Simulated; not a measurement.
# Phonons of BP, coloured by their Grüneisen parameters

BP, cubic, space group F4̄3m (No. 216), a = 4.493 Å. Phonons computed with LDA in Quantum ESPRESSO and phonopy by finite displacements in a 3 × 3 × 3 supercell (a plane-wave cutoff of 544 eV and 9 × 9 × 9 k-points for the unit cell).

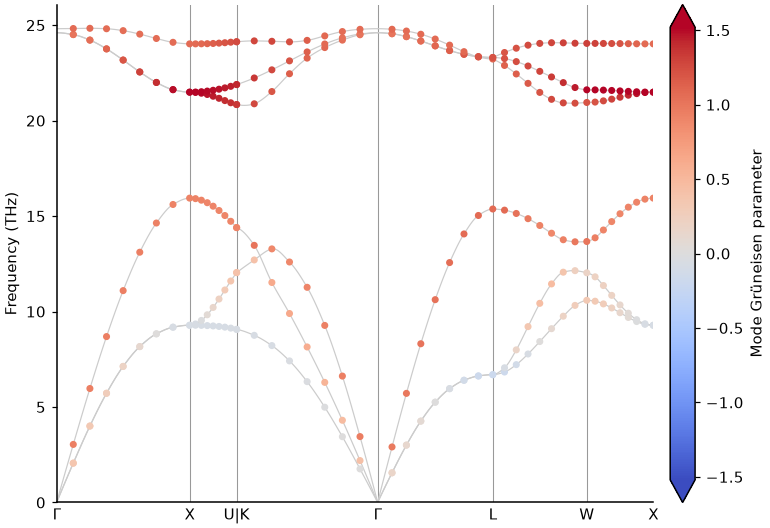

The Grüneisen parameter of a mode, −d ln ω / d ln V, tells how its frequency responds to a change of volume; here it comes from phonons at 98.5 and 101.5 % of the volume. Apart from Γ itself it runs on this path from −0.18 (at L, 6.69 THz) to 1.52 (at X, 21.49 THz). 13 % of the points are negative: these modes stiffen as the crystal expands, and where they dominate, at low temperature, they can make it contract on heating.

Wall times in the study that this comes from, which may hold more runs than are used here (LDA, BP, cutoff 40 Ry), on shared hosts:

| program | run | atoms | k-mesh | supercell | hardware | runs | wall time |
| --- | --- | --- | --- | --- | --- | --- | --- |
| Quantum ESPRESSO's pw.x | SCF | 2 | 6×6×6 | – | 8 MPI ranks of Intel Xeon 6975P-C (Granite Rapids) | 1 | 1.5 s |
| Quantum ESPRESSO's pw.x | cell relaxation | 2 | 10×10×10 | – | 8 MPI ranks of Intel Xeon 6975P-C (Granite Rapids) | 1 | 3.3 s |
| Quantum ESPRESSO's pw.x | SCF | 2 | 12×12×12 | – | 8 MPI ranks of Intel Xeon 6975P-C (Granite Rapids) | 6 | 1.8 to 2 s each |
| Quantum ESPRESSO's ph.x | phonons by linear response | 2 | 12×12×12 | – | 8 MPI ranks of Intel Xeon 6975P-C (Granite Rapids) | 6 | 9.2 to 10 s each |
| Quantum ESPRESSO's pw.x | SCF | 54 in the unit cell | 3×3×3 | 3×3×3 | 4 MPI ranks of Intel Xeon 6975P-C (Granite Rapids) | 7 | 5.3 to 6.7 min each |

Each time is that of one step. Some steps read the files of earlier runs, which need not all be listed here.

[This study's Quantum ESPRESSO runs used version 7.5.]
